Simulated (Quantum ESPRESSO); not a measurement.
# The crystal structure of TiP

TiP in the hexagonal space group P6₃/mmc; a = 3.453 Å and c = 11.611 Å. Cell and atoms were relaxed with PBEsol in Quantum ESPRESSO.

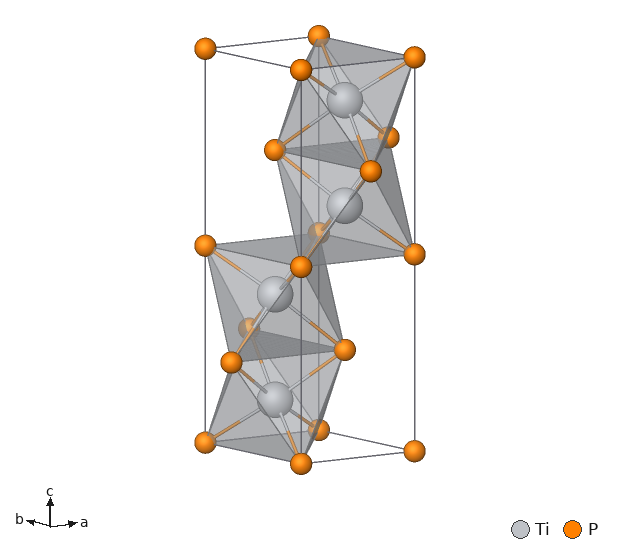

The Ti atoms sit inside the shaded polyhedra. Thin lines mark the conventional cell. Atoms beyond the cell are drawn where they complete the neighbours of those inside.

Each Ti has six P neighbours, three at 2.41 Å and three at 2.53 Å, at the corners of an octahedron. The TiP₆ octahedra share faces, edges and corners with one another. Each P is bound to six Ti. Taken together, the bonds run through the whole crystal in three dimensions.

The conventional cell holds 4 formula units in 119.9 Å³, which makes a density of 4.37 g/cm³. The structure is taken as given: this run doesn't tell whether it is the form that the compound takes at room conditions.

The run (Quantum ESPRESSO's pw.x, cell relaxation, PBEsol, TiP, 8 atoms, k-mesh 9×9×2, cutoff 1142.9 eV) took 5.1 min on 8 MPI ranks of Arm Neoverse V1, shared host.

[This study's Quantum ESPRESSO runs used version 7.5.]
